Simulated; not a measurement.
# Bands of GaAs along high-symmetry lines by PBEsol and r²SCAN

GaAs (space group F4̄3m, No. 216); a = 5.654 Å. The same cell and path were run with PBEsol and r²SCAN. Each set has its zero at its own valence-band top.

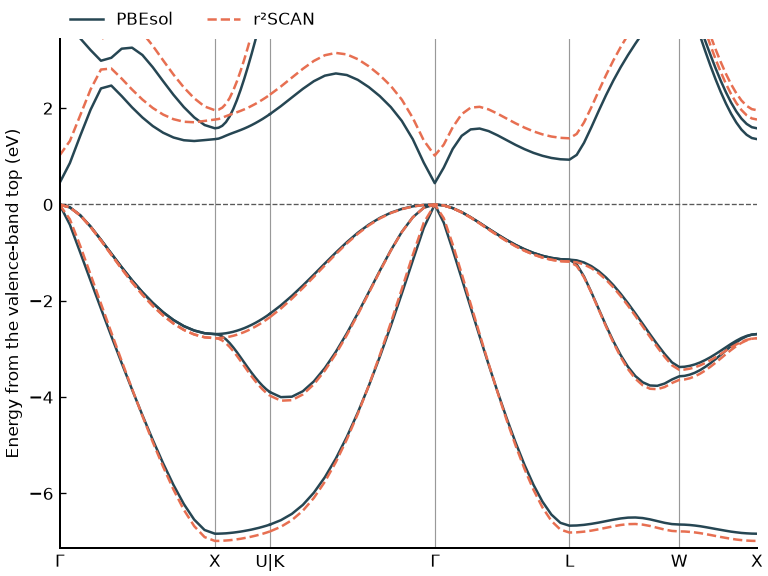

| functional | gap on the path (eV) | smallest vertical gap (eV) | valence top | conduction bottom |
| --- | --- | --- | --- | --- |
| PBEsol | 0.44 | 0.44 | Γ | Γ |
| r²SCAN | 1.02 | 1.02 | Γ | Γ |

r²SCAN gives the widest gap on this path, 1.02 eV, and PBEsol the narrowest, 0.44 eV: 0.58 eV apart. Both band edges stay at the same points. Spin–orbit coupling isn't included.

Unless a measurement is named, the values are calculated.

Run times and hardware (SCF, bands and DOS, GaAs, 2 atoms, k-mesh 12×12×12, dense mesh 20×20×20), all on 2 threads of AMD EPYC 7R43 (Zen 3), shared host:

| level | cutoff | wall time |
| --- | --- | --- |
| PBEsol | 420 eV | 11 s |
| r2SCAN | 500 eV | 28 s |
